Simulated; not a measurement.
# Phonon branches of LuAs

LuAs in the cubic space group Fm3̄m, a = 5.610 Å. The plot shows phonons computed with PBEsol by density-functional perturbation theory on 4 × 4 × 4 wavevectors (a plane-wave cutoff of 420 eV and 12 × 12 × 12 k-points), at the computed lattice constants. Acoustic and optical branches have colours of their own. The density of states is smoothed a little.

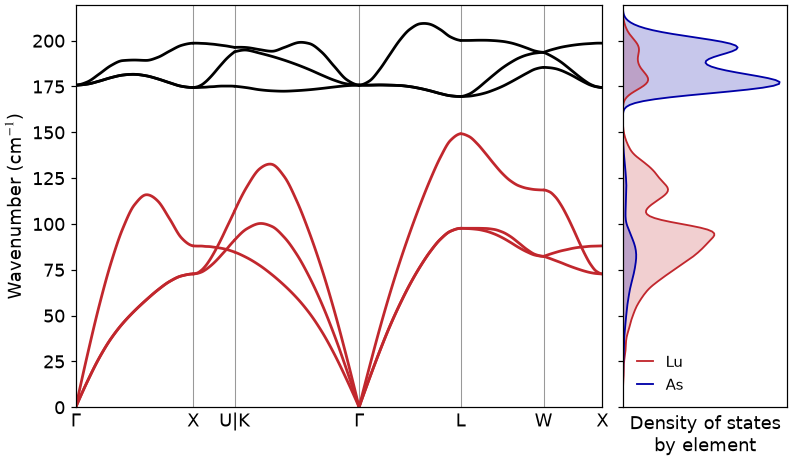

A gap from 149 to 170 cm⁻¹ parts the acoustic from the optical branches. Under the gap Lu carries about 85 % of the kinetic energy, over it As carries about 85 %. Half of the modes lie below 149 cm⁻¹, and the density of states is highest near 177 cm⁻¹. The slopes of the acoustic branches next to Γ give speeds of sound towards X of 2.4 km/s for the two transverse waves and 4.8 km/s for the longitudinal one. With these modes the heat capacity at 300 K is 96 % of the Dulong–Petit value.

The run (DFPT phonons and electron-phonon coupling, PBEsol, LuAs, 2 atoms, k-mesh 12×12×12, cutoff 420 eV, q-mesh 4×4×4, dense mesh 16×16×16) took 22 min on 4 threads of Arm Neoverse V1, shared host.
